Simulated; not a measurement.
# Phonon-limited resistivity of TaP (I4_1md), part 2 of 4

How good a conductor is TaP (I4_1md) when only phonons scatter, and how much computing does the answer need?

DFT PBEsol, scalar-relativistic, plane waves, PAW; PAW set soft_1.

So far. Step 2 (Relaxing cell and atoms): The largest force is now 8.0e-4 eV/Å and the largest stress component 0.013 GPa. Step 3 (Relaxing tightly for phonons): The largest force is now 5.3e-4 eV/Å and the largest stress component 0.0017 GPa, small enough for phonons. The relaxed cell has a = 3.310, c = 11.281 Å (conventional setting).

## (4) Phonons by linear response: q 2×2×2, k 6×6×6

Before any scattering is computed, the phonons show whether the structure is a minimum.

The input, input.yaml:

```yaml
crystal:
  lattice:
    - [-1.6548473647, 1.6548473647, 5.6405993371]
    - [1.6548473647, -1.6548473647, 5.6405993371]
    - [1.6548473647, 1.6548473647, -5.6405993371]
  atoms:
    - { symbol: Ta, position: [0.749374487, 0.249374487, 0.5] }
    - { symbol: Ta, position: [0.999374487, 0.999374487, 0.0] }
    - { symbol: P, position: [0.166627503, 0.666627503, 0.5] }
    - { symbol: P, position: [0.416627503, 0.416627503, 0.0] }
kpoints:
  mp_grid: { grid: [6, 6, 6] }
hamiltonian:
  xc: pbesol
  pseudopotentials: { kind: paw, paw: { folder: soft_1 }, xc_functional: pbe }
scf:
  occupations: { method: methfessel_paxton, width: 0.2 }
output:
  eigenvalues: true
phonons:
  method: dfpt
  qmesh: [2, 2, 2]
  temperatures: { t_max: 1000, t_step: 50 }
  qpath:
    path:
      - [[0.0, 0.0, 0.0], [0.0, 0.0, 0.5], [0.25, 0.25, 0.25], [0.0, 0.5, 0.0], [0.0, 0.0, 0.0], [0.5, 0.5, -0.5], [0.27151817, 0.72848183, -0.27151817]]
      - [[-0.27151817, 0.27151817, 0.27151817], [0.0, 0.0, 0.0]]
      - [[0.0, 0.0, 0.5], [-0.04303635, 0.04303635, 0.5]]
      - [[0.5, 0.5, -0.04303635], [0.5, 0.5, -0.5]]
    npoints: 10
```

The run is started by

```
> dft run input.yaml --threads 4 --pin off --max-ram 12288MiB --backend cpu --events-out ev --progress --plain --runs-dir out
```

Numbers of over 12 decimals in the logs are rounded to 6 here.

What it wrote:

```text
Warning: phonons: the dynamical matrix that this run interpolates holds no multipole term above the dipole-dipole one, and a site of this crystal is no centre of inversion, so its interpolated transverse optical and acoustic branches and sound speeds can stay off near Gamma, and the density of states and the thermodynamics with them. What a run solves at a wave vector of phonons.qpoints, Gamma apart, where the deck admits one, is free of this, and under fd what a larger phonons.supercell samples
[...]
Crystal: 4 atoms, lattice volume = 61.788 Å³
Basis set: ecut = 420 eV, 1215 PW (Γ), exchange–correlation on 96×96×96 points (8 copies of the dense FFT grid, shifted against one another)
Bands: 22, of which v1, the nominal top of the filled ones, is band 18 counted from 1 (17 counted from 0)
Symmetry: 8 space group operations
k-points: 30 of 216 (time reversal used)
[...]
SCF iter   1: F=—  HF=-21099.164689 eV  |F-HF|=—  |Δ(HF+E_count)|=         —  Δρ=3.37e-2  dr2=5.07e-1  ethr=3.10e-3  ⟨swp⟩=5.2  Hψ=3170  notcnv=0
[...]
SCF iter   9: F=-21099.002948 eV  HF=-21099.002948 eV  |F-HF|=3.64e-12  |Δ(HF+E_count)|=  7.28e-12  S|Δr|=    0.00e0  Δρ=6.13e-8  dr2=1.35e-12  ethr=1.00e-12  ⟨swp⟩=5.6  Hψ=3019  notcnv=0
SCF 1 converged in 9 iterations: F = -21099.002948 eV  dr2 = 1.35e-12
[...]
SCF iter   1: F=—  HF=-21099.002966 eV  |F-HF|=—  |Δ(HF+E_count)|=         —  Δρ=1.92e-7  dr2=1.63e-11  ethr=2.61e-8  ⟨swp⟩=3.8  Hψ=5404  notcnv=0
eigensolver tolerance schedule: the retry pair's looser diagonalisation over-reported the residual by 574508.01 of it (diagonalisation noise at an unbounded share of the residual, at the tolerance the schedule requests for it); recorded, not acted on — ethr = c·dr2/N_el stays at c = 1.0e-1
[...]
SCF iter   2: F=—  HF=-21099.002948 eV  |F-HF|=—  |Δ(HF+E_count)|=   1.74e-5  S|Δr|=    0.00e0  Δρ=1.16e-7  dr2=6.91e-12  ethr=1.00e-12  ⟨swp⟩=2.8  Hψ=2738  notcnv=0
SCF iter   3: F=-21099.002948 eV  HF=-21099.002948 eV  |F-HF|=2.18e-11  |Δ(HF+E_count)|=    0.00e0  S|Δr|=    0.00e0  Δρ=7.61e-8  dr2=2.47e-12  ethr=1.00e-12  ⟨swp⟩=1.0  Hψ=1440  notcnv=0
SCF 2 converged in 3 iterations: F = -21099.002948 eV  dr2 = 2.47e-12
k-points: 68 of 216 (irreducible under 2 space group operations, time reversal used)
[...]
SCF iter   6: F=-21099.003706 eV  HF=-21099.003706 eV  |F-HF|=2.91e-11  |Δ(HF+E_count)|=  8.77e-10  Δρ=5.08e-7  dr2=7.00e-11  ethr=1.00e-12  ⟨swp⟩=4.3  Hψ=6286  notcnv=0
SCF 3 converged in 6 iterations: F = -21099.003706 eV  dr2 = 7.00e-11
NSCF: frozen V_eff on 68 k-points
[...]
DFPT response loops at q = (0, 0, 0) (fractional): preconditioner auto → Kerker (q_TF=auto, 2.493 Å⁻¹) (partly filled bands, converged f_vac=0.000); β = 1.00, the filter's whole step (`scf.mixing.beta` (0.50) is not read by the response loops under this deck's `scf.mixing.preconditioner`; to damp them name `kerker` or `kerker_dos`, under which they read `scf.mixing.beta`, and type it under 1.00, their step now; both keys bind the ground state too); Broyden in place of MSR1
[...]
SCF converged after 9 iterations
Stability not checked: this state was not tested for a lower state beside it, because cold or Methfessel-Paxton smearing, or corrected tetrahedra, fill the levels in a way that the test cannot read (fill_not_monotonic; see scf.lower_state_search)
Free energy (F): -21099.002948 eV
[...]
Internal energy: -21099.003865 eV  (E = F + TS)
E sigma→0 (E₀):  -21099.003177 eV
Entropy (-TS):   0.000917 eV (0.229 meV/atom)
Fermi energy:    16.106895 eV
Step filling:    the computed levels leave a gap of 0.1334 eV = 0.7 smearing widths at the electron count; against every level under it full and every level over it empty, smearing changes F+E_penalty+E_count by +0.769 meV and its σ→0 estimate by +0.540 meV
[...]
--- Band table (eV; the first three rows and the last of 30) ---
  k-point 0: bands = [... 14 lower, 13.6087, 14.1531, 14.5361, 14.5361, 17.1935, 18.1914, 18.8080, 19.4385]
  k-point 1: bands = [... 14 lower, 12.9714, 14.2455, 15.0941, 15.2330, 16.5190, 16.5953, 18.5454, 19.6014]
  k-point 2: bands = [... 14 lower, 12.2431, 13.2719, 15.0191, 15.4302, 17.2737, 18.4725, 18.5177, 20.2701]
  k-point 29: bands = [... 14 lower, 13.1239, 13.1239, 15.2905, 15.2905, 17.6520, 17.6520, 19.0430, 19.0430]
--- Phonons (Γ-DFPT): 6 representative perturbations + reference (Σ response iterations 18) ---
  ASR residual: 2.254e-5 → 0.000e0 eV/Å²; symmetrization residual: 5.529e-6 eV/Å²
  ASR residual per site (eV/Å²): 2.25e-5 2.25e-5 1.11e-5 1.11e-5
  Γ frequencies (cm⁻¹): 0.00 0.00 0.00 141.65 141.65 184.79 333.39 333.39 361.43 361.43 372.23 406.85
--- Phonons (arbitrary-q DFPT): 4 irreducible q on the 2×2×2 mesh ---
  q = [0.0000, 0.0000, 0.0000] (star 1, of the zone-centre solve; hermiticity 6.10e-7, symmetrization 1.86e-14): -0.00 0.00 0.00 141.65 141.65 184.79 333.39 333.39 361.43 361.43 372.23 406.85
  q = [0.0000, 0.0000, -0.5000] (star 2, 6 solved perturbations on 68 of 216 k-point pairs; hermiticity 4.57e-7, symmetrization 7.34e-14): 127.73 127.73 143.12 143.12 158.51 158.51 357.09 357.09 380.01 380.01 414.63 414.63
[...]
sum rule: each row above includes the acoustic sum rule's correction from the zone centre's row sums; it moved no ω² by more than (0.31 cm⁻¹)²
  mesh force constants: q→R imaginary residual 1.12e-17; ASR residual 2.254e-5 → 0.000e0 eV/Å²; symmetrization residual 1.776e-14 eV/Å²
  interpolated dispersion: 94 rows × 12 modes
  density of states and harmonic sums: on the 20×20×26 q-mesh, interpolated from the force constants of a 2×2×2 supercell (no non-analytic term)
  largest difference from the sums on the solved wave vectors: F 7.16e-2 eV, S 1.04e-4 and C_V 3.23e-5 eV/K
  zero-point energy: 0.191251 eV/cell   skipped modes (ω ≤ 0): 3   left out of the sums: 2.40e-5 of the cell's modes: C_V's classical limit lies that fraction below 3 k_B per atom; for a crystal, a wire or a layer, F and S can be off by more, and a phonons.interpolated_qmesh denser along its periods is the remedy for the sampling
```

Wall time 2.5 min (4 threads of Arm Neoverse V1, shared host); peak memory 0.85 GiB; 9.9 min of CPU time.

The column dr2 measures how far the density is from self-consistency, as an energy; F and HF (Harris–Foulkes) agree once it is small.

This step gave:

| Item | Value |
| --- | --- |
| gap by band count | 0.1334 eV |
| metallic on mesh | no |
| gap on the k-mesh | 0.1334 eV |
| direct gap on mesh | 0.1334 eV |
| VBM k | 0.1667, -0.3333, 0.3333 |
| CBM k | 0.1667, -0.3333, 0.3333 |
| zero point energy | 0.1913 eV/cell |
| share of imaginary modes in the plain interpolation between solved wavevectors | 0 |
| highest frequency, solved or plainly interpolated | 434.7 cm⁻¹ |
| Debye temperature (second moment) | 526 K |

Solved on the 2×2×2 mesh alone; all other wavevectors are interpolated. The phonon branches at the labelled points (cm⁻¹):

```csv
point,branch 1,branch 2,branch 3,branch 4,branch 9,branch 10,branch 11,branch 12
Γ,0,0,0,142,361,361,372,407
X,128,128,143,143,380,380,415,415
P,127,127,144,144,380,380,414,414
N,125,143,152,163,369,383,390,435
Γ,0,0,0,142,361,361,372,407
M,75,75,124,124,374,374,383,383
S,123,131,161,164,372,379,391,434
jump to S0,123,131,161,164,372,379,391,434
Γ,0,0,0,142,361,361,372,407
jump to X,128,128,143,143,380,380,415,415
R,128,128,144,144,379,379,415,415
jump to G,128,128,144,144,379,379,415,415
M,75,75,124,124,374,374,383,383
```

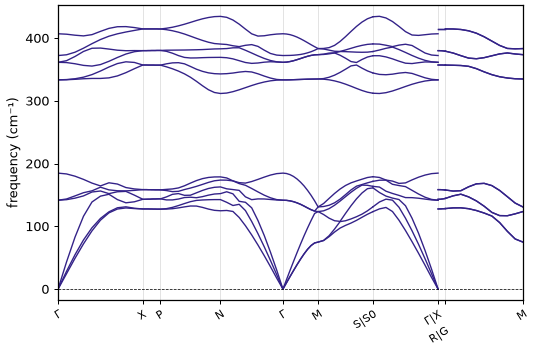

Phonon branches along the path.

Lowest modes at the softest wavevector of the mesh. The modes at q = (0.500, 0.500, 0.500) (shares of kinetic energy by element, %):

```csv
mode,frequency (cm⁻¹),Ta %,P %
1,74.9,88,12
2,74.9,88,12
3,123.5,90,10
4,123.5,90,10
5,130.9,94,6
6,130.9,94,6
```

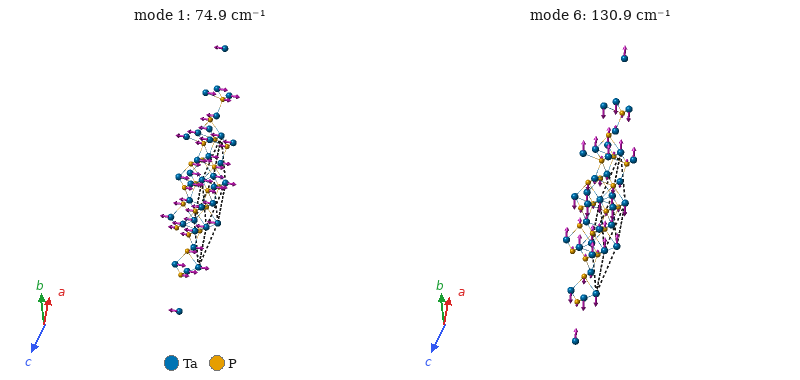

Displacement patterns of modes 1 and 6 at q = (0.500, 0.500, 0.500); arrows are exaggerated. Bonds to atoms that aren't drawn are left out. 2×2×2 cells are drawn. The axes are those of the cell as run, not the conventional ones. Some periodic images of atoms are drawn too.

Among the solved wavevectors the lowest mode, translations apart, is 74.9 cm⁻¹, so these are real on this k mesh.

(Continued in part 3 of 4.)

[Logs are printed without paths, hosts, clocks, repeated set-up lines and the standing remarks that a program may print on its own settings, such as how far it seeks lower states.]

[Hosts, paths, dates, database ids (printed as entryN), source tags and the programs' standing remarks are cut or masked in the printed files.]
